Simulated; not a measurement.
# Run report: Ti₅S, geometry relaxation (part 1 of 2)

Ti₅S (slab, 6 atoms in the cell), computed with DFT PBE, scalar-relativistic, plane waves, PAW, PAW set soft_1, no spin polarisation.

The structure derives from an entry of the Crystallography Open Database. The input holds or restrains some coordinates. Forces given for the steps count only the free coordinates. Figures and captions count atoms from 1; the log counts them from 0 in places.

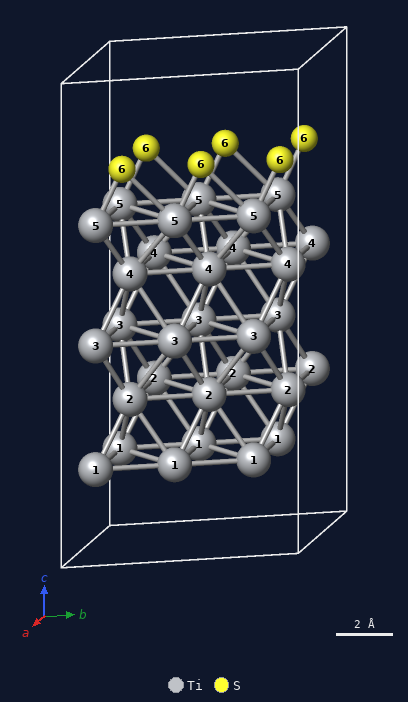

Fig. 1: The input geometry (ball-and-stick view of the 2 × 3 repeat of the cell, with the vacuum cut short, seen slightly off an axis; atoms are numbered from 1 in the order of the input). An atom can appear more than once, as a periodic image.

### Input file
```yaml
crystal:
  lattice:
    - [2.9381632086, 0.0, 0.0]
    - [-1.4690816043, 2.5445239791, 0.0]
    - [0.0, 0.0, 24.711706814]
  atoms:
    - { symbol: Ti, position: [0.6666666667, 0.3333333333, 0.1618666015] }
    - { symbol: Ti, position: [0.3333333333, 0.6666666667, 0.2559609806] }
    - { symbol: Ti, position: [0.6666666667, 0.3333333333, 0.3506708119] }
    - { symbol: Ti, position: [0.3333333333, 0.6666666667, 0.4475655916] }
    - { symbol: Ti, position: [0.6666666667, 0.3333333333, 0.5346335206] }
    - { symbol: S, position: [0.6666666667, 0.6666666667, 0.6180595788] }
basis:
  ecutwfc: 420
kpoints:
  mp_grid: { grid: [9, 9, 1] }
hamiltonian:
  xc: pbe
  pseudopotentials: { kind: paw, paw: { folder: soft_1 } }
scf:
  occupations: { method: gaussian, width: 0.1 }
output:
  forces: true
  eigenvalues: true
relax:
  adjacent_minimum: "off"
  f_tol: 0.025
  max_steps: 16
  constraints: [{ sites: [0, 1, 2, 3, 4] }, { sites: [5], fix: xy }]
efield:
  axis: 3
  dipole_correction: true
  ramp_width: 0.04
```

Launch command:
```bash
dft run input.yaml --threads 1 --pin off --max-ram 3072MiB --backend cpu --events-out ev --progress --plain --runs-dir out
```

### What the program printed
```
Engine: dft, aarch64-unknown-linux-gnu
Pseudopotentials: kind: paw
Pseudopotential: Ti, paw, valence charge 12, recommended cutoff 420 eV (normal), [file]
Pseudopotential: S, paw, valence charge 6, recommended cutoff 420 eV (normal), [file]
Functional definition: PBE
  parameter kappa = 0.804
  parameter beta = 0.06672455060314922
  exchange = pbe_x(kappa = kappa, mu = beta*pi^2/3)
  correlation = pbe_c(beta = beta)
Crystal: 6 atoms, lattice volume = 184.750 Å³
Basis set: ecut = 420 eV, 3563 PW (Γ), exchange–correlation on 40×40×360 points (8 copies of the dense FFT grid, shifted against one another)
Bands: 40, of which v1, the nominal top of the filled ones, is band 33 counted from 1 (32 counted from 0)
Symmetry: 1 space group operations
Space group: P1 (ITA 1), of the structure as read, at distance tolerance 5.7e-5 Å
k-points: 41 of 81 (time reversal used)
Non-local potential: Ti, projectors of the file, l = 0: 3, l = 1: 2, l = 2: 3, l = 3: 1
Non-local potential: S, projectors of the file, l = 0: 2, l = 1: 2, l = 2: 1
PAW form: soft (Blöchl's): semilocal exchange-correlation on the pseudo side does not see the compensation charge
PAW one-centre angular grid: Ti, 590 points (default); XC on 64 Gauss nodes
PAW one-centre angular grid: S, 110 points (default); XC on 64 Gauss nodes
Initial density: superposition of atomic densities (neutral atoms: chi_scale 0, normalization atom)
Initial wavefunctions: pseudopotential atomic-orbital guess
Functional: x = pbe(κ = 0.804, μ = 0.2195149727645171), c = pbe(β = 0.06672455060314922)
SCF iter   1: F=—  HF=-13403.477293 eV  |F-HF|=—  |Δ(HF+E_count)|=         —  Δρ=5.68e-2  dr2=9.78e1  ethr=3.10e-3  p=0.000 e·Å  D=1.28e-6 V/Å  ΔV_dip=-0.00 eV  dr2_dipole=5.38e0  V_vac-E_F(+/−)=8.13/8.13 eV  ⟨swp⟩=8.9  Hψ=8117  notcnv=0
efield: sawtooth ramp at fractional position 0.8700 (placed from the atoms, in the widest stretch of the axis that holds none; the zero of the levels goes with the place), width 0.0400; the density the first Hamiltonian is built on has a dipole p = 0.000 e·Å; the dipole correction subtracts the counter field D = 1.28e-6 V/Å, which shifts the + side's vacuum level by -0.00 eV against the − side's; the planar-averaged density in the ramp window peaks in size at 5.6e-6 e/Å³
preconditioner: auto → LDOS  [metal: Δε(μ)=0.009 eV  Ē_g=3.539 eV  σ=0.100 eV  W_gap=0.05  n_scr=18 (ndim 8)  ℏωp=13.9 eV  f_vac=0.393  D(μ)=7.46/eV (n_scr^D=74)  β→1.0]
SCF iter   2: F=—  HF=-13408.286001 eV  |F-HF|=—  |Δ(HF+E_count)|=    4.81e0  Δρ=1.12e-1  dr2=5.44e2  ethr=3.10e-3  p=-0.227 e·Å  D=-2.22e-1 V/Å  ΔV_dip=5.49 eV  dr2_dipole=3.25e2  V_vac-E_F(+/−)=3.57/-1.92 eV  ⟨swp⟩=12.7  Hψ=10529  notcnv=0  defer=43  recentre
SCF iter   3: F=—  HF=-13400.605600 eV  |F-HF|=—  |Δ(HF+E_count)|=    7.68e0  Δρ=3.22e-2  dr2=3.36e1  ethr=3.10e-3  p=-0.024 e·Å  D=-2.39e-2 V/Å  ΔV_dip=0.59 eV  dr2_dipole=3.13e0  V_vac-E_F(+/−)=6.93/6.36 eV  ⟨swp⟩=11.7  Hψ=8619  notcnv=0  defer=24
SCF iter   4: F=—  HF=-13399.828837 eV  |F-HF|=—  |Δ(HF+E_count)|=   7.77e-1  Δρ=1.35e-2  dr2=3.61e0  ethr=3.10e-3  p=0.040 e·Å  D=3.90e-2 V/Å  ΔV_dip=-0.96 eV  dr2_dipole=1.85e0  V_vac-E_F(+/−)=5.79/6.73 eV  ⟨swp⟩=5.4  Hψ=3416  notcnv=0  defer=31
SCF iter   5: F=—  HF=-13399.779518 eV  |F-HF|=—  |Δ(HF+E_count)|=   4.93e-2  Δρ=8.80e-3  dr2=2.45e0  ethr=3.10e-3  p=-0.033 e·Å  D=-3.24e-2 V/Å  ΔV_dip=0.80 eV  dr2_dipole=1.41e0  V_vac-E_F(+/−)=5.42/4.63 eV  ⟨swp⟩=2.1  Hψ=2122  notcnv=0  defer=29
SCF iter   6: F=—  HF=-13399.762258 eV  |F-HF|=—  |Δ(HF+E_count)|=   1.73e-2  Δρ=1.89e-3  dr2=2.98e-2  ethr=3.10e-3  p=-0.086 e·Å  D=-8.40e-2 V/Å  ΔV_dip=2.08 eV  dr2_dipole=8.39e-4  V_vac-E_F(+/−)=5.25/3.19 eV  ⟨swp⟩=1.4  Hψ=1656  notcnv=0  defer=28
SCF iter   7: F=—  HF=-13399.755729 eV  |F-HF|=—  |Δ(HF+E_count)|=   6.53e-3  Δρ=9.38e-4  dr2=7.97e-3  ethr=4.52e-5  p=-0.059 e·Å  D=-5.81e-2 V/Å  ΔV_dip=1.44 eV  dr2_dipole=7.41e-6  V_vac-E_F(+/−)=5.31/3.89 eV  ⟨swp⟩=2.9  Hψ=2446  notcnv=0  defer=38
SCF iter   8: F=—  HF=-13399.756395 eV  |F-HF|=—  |Δ(HF+E_count)|=   6.66e-4  Δρ=5.11e-4  dr2=2.29e-3  ethr=1.21e-5  p=-0.030 e·Å  D=-2.99e-2 V/Å  ΔV_dip=0.74 eV  dr2_dipole=6.12e-4  V_vac-E_F(+/−)=5.39/4.65 eV  ⟨swp⟩=2.8  Hψ=2226  notcnv=0  defer=34
SCF iter   9: F=—  HF=-13399.756429 eV  |F-HF|=—  |Δ(HF+E_count)|=   3.45e-5  Δρ=1.65e-4  dr2=4.13e-4  ethr=3.47e-6  p=-0.033 e·Å  D=-3.24e-2 V/Å  ΔV_dip=0.80 eV  dr2_dipole=1.55e-4  V_vac-E_F(+/−)=5.37/4.57 eV  ⟨swp⟩=2.0  Hψ=1858  notcnv=0  defer=34
SCF iter  10: F=—  HF=-13399.756447 eV  |F-HF|=—  |Δ(HF+E_count)|=   1.73e-5  Δρ=7.96e-5  dr2=7.70e-5  ethr=6.26e-7  p=-0.037 e·Å  D=-3.63e-2 V/Å  ΔV_dip=0.90 eV  dr2_dipole=2.08e-5  V_vac-E_F(+/−)=5.37/4.47 eV  ⟨swp⟩=2.3  Hψ=2058  notcnv=0  defer=34
SCF iter  11: F=-13399.756444 eV  HF=-13399.756453 eV  |F-HF|=9.22e-6  |Δ(HF+E_count)|=   6.24e-6  Δρ=5.04e-5  dr2=1.19e-5  ethr=2.37e-8  p=-0.038 e·Å  D=-3.69e-2 V/Å  ΔV_dip=0.91 eV  dr2_dipole=1.56e-6  V_vac-E_F(+/−)=5.36/4.45 eV  ⟨swp⟩=17.2  Hψ=10682  notcnv=0
WARN: efield: at this solve's end the planar-averaged density reaches 1.58e-5 e/Å³ inside the ramp window [0.8295, 0.9504] (bound 1e-5 e/Å³); by the running means of the window's planes the mean density over a ramp is at most 1.50e-5 e/Å³, which is held to the bound (the quickstart, § The vacuum guard, A window that rings); the window's nearer edge stands 5.22 Å from this solve's nearest atom along the axis. Its work functions, free energy, forces, stress, dipole, levels and responses can be off, and this figure does not tell by how much. A short vacuum, a low `basis.ecutwfc` or `basis.ecutrho_ratio` and negative occupations (`scf.occupations.method`) can put density there. See the manual's quickstart, § The vacuum guard
SCF 1 converged in 11 iterations: F = -13399.756444 eV  dr2 = 1.19e-5
  greatest PAW one-centre occupation: 0.999 electrons in one spin orbital (limit 2), on the Ti atom at site 3 (counted from 0), in its partial waves of l = 0
relax step   1: F+E_penalty+E_count = -13399.75644370 eV  Δ(F+E_penalty+E_count) = +0.000e0 eV  max|allowed force component| = 7.765e-1 eV/Å  Δτ_max = 0.0000 Å  (11 SCF iters, dr2 threshold 1.56e-5 eV, accepted)
Initial density: handed on by an earlier stage of this run
Initial wavefunctions: those handed on with the density
iter 1 solved again at ethr=5.86e-4 eV; its pass at ethr=3.10e-3 eV (dr2=3.87e-1 eV) is discarded
SCF iter   1: F=—  HF=-13399.798645 eV  |F-HF|=—  |Δ(HF+E_count)|=         —  Δρ=3.72e-3  dr2=4.10e-1  ethr=5.86e-4  p=-0.038 e·Å  D=-3.69e-2 V/Å  ΔV_dip=0.91 eV  dr2_dipole=2.61e-1  V_vac-E_F(+/−)=5.38/4.46 eV  ⟨swp⟩=1.2  Hψ=4523  notcnv=0  defer=24
efield: sawtooth ramp at fractional position 0.8687 (placed anew in the vacuum of the place that an earlier solve handed on: the zero of the levels moves with the ramp), width 0.0400; the density the first Hamiltonian is built on has a dipole p = -0.038 e·Å; the dipole correction subtracts the counter field D = -3.69e-2 V/Å, which shifts the + side's vacuum level by +0.91 eV against the − side's; the planar-averaged density in the ramp window peaks in size at 9.4e-6 e/Å³
preconditioner: auto → LDOS  [metal: Δε(μ)=0.005 eV  Ē_g=3.490 eV  σ=0.100 eV  W_gap=0.03  n_scr=18 (ndim 8)  ℏωp=13.9 eV  f_vac=0.402  D(μ)=7.56/eV (n_scr^D=74)  β→1.0]
SCF iter   2: F=—  HF=-13399.795328 eV  |F-HF|=—  |Δ(HF+E_count)|=   3.32e-3  Δρ=2.93e-3  dr2=9.60e-2  ethr=5.86e-4  p=-0.032 e·Å  D=-3.17e-2 V/Å  ΔV_dip=0.78 eV  dr2_dipole=1.38e-2  V_vac-E_F(+/−)=5.23/4.44 eV  ⟨swp⟩=2.2  Hψ=2302  notcnv=0  defer=24
SCF iter   3: F=—  HF=-13399.791619 eV  |F-HF|=—  |Δ(HF+E_count)|=   3.71e-3  Δρ=1.09e-3  dr2=1.05e-2  ethr=1.45e-4  p=-0.041 e·Å  D=-3.97e-2 V/Å  ΔV_dip=0.98 eV  dr2_dipole=3.90e-4  V_vac-E_F(+/−)=5.43/4.45 eV  ⟨swp⟩=2.0  Hψ=2107  notcnv=0  defer=24
SCF iter   4: F=—  HF=-13399.790821 eV  |F-HF|=—  |Δ(HF+E_count)|=   7.98e-4  Δρ=1.09e-4  dr2=1.97e-4  ethr=1.59e-5  p=-0.038 e·Å  D=-3.74e-2 V/Å  ΔV_dip=0.92 eV  dr2_dipole=2.02e-4  V_vac-E_F(+/−)=5.37/4.44 eV  ⟨swp⟩=2.5  Hψ=2173  notcnv=0  defer=24
SCF iter   5: F=-13399.790768 eV  HF=-13399.790798 eV  |F-HF|=2.99e-5  |Δ(HF+E_count)|=   2.37e-5  Δρ=6.88e-5  dr2=3.20e-5  ethr=5.71e-8  p=-0.038 e·Å  D=-3.77e-2 V/Å  ΔV_dip=0.93 eV  dr2_dipole=6.56e-7  V_vac-E_F(+/−)=5.37/4.44 eV  ⟨swp⟩=10.6  Hψ=8033  notcnv=0
SCF 2 converged in 5 iterations: F = -13399.790768 eV  dr2 = 3.20e-5
relax step   2: F+E_penalty+E_count = -13399.79076783 eV  Δ(F+E_penalty+E_count) = -3.432e-2 eV  max|allowed force component| = 2.923e-1 eV/Å  Δτ_max = 0.0629 Å  (5 SCF iters, dr2 threshold 3.77e-5 eV, accepted)
SCF iter   1: F=—  HF=-13399.796688 eV  |F-HF|=—  |Δ(HF+E_count)|=         —  Δρ=2.14e-3  dr2=1.11e-1  ethr=1.94e-3  p=-0.038 e·Å  D=-3.77e-2 V/Å  ΔV_dip=0.93 eV  dr2_dipole=6.43e-2  V_vac-E_F(+/−)=5.38/4.45 eV  ⟨swp⟩=1.9  Hψ=2372  notcnv=0  defer=12
efield: sawtooth ramp at fractional position 0.8687 (handed on by an earlier solve), width 0.0400; the density the first Hamiltonian is built on has a dipole p = -0.038 e·Å; the dipole correction subtracts the counter field D = -3.77e-2 V/Å, which shifts the + side's vacuum level by +0.93 eV against the − side's; the planar-averaged density in the ramp window peaks in size at 9.0e-6 e/Å³
preconditioner: auto → LDOS  [metal: Δε(μ)=0.005 eV  Ē_g=3.496 eV  σ=0.100 eV  W_gap=0.03  n_scr=18 (ndim 8)  ℏωp=13.9 eV  f_vac=0.403  D(μ)=7.69/eV (n_scr^D=74)  β→1.0]
SCF iter   2: F=—  HF=-13399.796502 eV  |F-HF|=—  |Δ(HF+E_count)|=   1.86e-4  Δρ=1.61e-3  dr2=2.29e-2  ethr=1.68e-4  p=-0.035 e·Å  D=-3.40e-2 V/Å  ΔV_dip=0.84 eV  dr2_dipole=1.31e-3  V_vac-E_F(+/−)=5.28/4.44 eV  ⟨swp⟩=2.0  Hψ=2212  notcnv=0  defer=19
SCF iter   3: F=—  HF=-13399.795357 eV  |F-HF|=—  |Δ(HF+E_count)|=   1.14e-3  Δρ=5.65e-4  dr2=2.74e-3  ethr=3.46e-5  p=-0.040 e·Å  D=-3.88e-2 V/Å  ΔV_dip=0.96 eV  dr2_dipole=6.24e-5  V_vac-E_F(+/−)=5.40/4.44 eV  ⟨swp⟩=2.0  Hψ=2096  notcnv=0  defer=19
SCF iter   4: F=—  HF=-13399.795117 eV  |F-HF|=—  |Δ(HF+E_count)|=   2.40e-4  Δρ=5.68e-5  dr2=3.21e-5  ethr=4.14e-6  p=-0.038 e·Å  D=-3.75e-2 V/Å  ΔV_dip=0.93 eV  dr2_dipole=3.04e-5  V_vac-E_F(+/−)=5.37/4.44 eV  ⟨swp⟩=2.3  Hψ=2175  notcnv=0  defer=19
SCF iter   5: F=—  HF=-13399.795112 eV  |F-HF|=—  |Δ(HF+E_count)|=   4.89e-6  Δρ=3.76e-5  dr2=9.01e-6  ethr=8.09e-9  p=-0.038 e·Å  D=-3.76e-2 V/Å  ΔV_dip=0.93 eV  dr2_dipole=7.63e-8  V_vac-E_F(+/−)=5.37/4.44 eV  ⟨swp⟩=12.4  Hψ=7907  notcnv=0
SCF iter   6: F=-13399.795112 eV  HF=-13399.795112 eV  |F-HF|=3.26e-7  |Δ(HF+E_count)|=   3.37e-7  Δρ=8.40e-6  dr2=4.94e-7  ethr=8.09e-9  p=-0.038 e·Å  D=-3.75e-2 V/Å  ΔV_dip=0.93 eV  dr2_dipole=4.05e-10  V_vac-E_F(+/−)=5.37/4.44 eV  ⟨swp⟩=6.4  Hψ=5735  notcnv=0
SCF 3 converged in 6 iterations: F = -13399.795112 eV  dr2 = 4.94e-7
relax step   3: F+E_penalty+E_count = -13399.79511155 eV  Δ(F+E_penalty+E_count) = -4.344e-3 eV  max|allowed force component| = 5.271e-2 eV/Å  Δτ_max = 0.0351 Å  (6 SCF iters, dr2 threshold 5.34e-6 eV, accepted)
```

Timing: the PBE relaxation behind this (6 atoms in its input) took 2.8 min of wall time on one thread of Arm Neoverse V1, with a peak memory of 0.51 GiB. The host was shared with other jobs. The program was a development build.
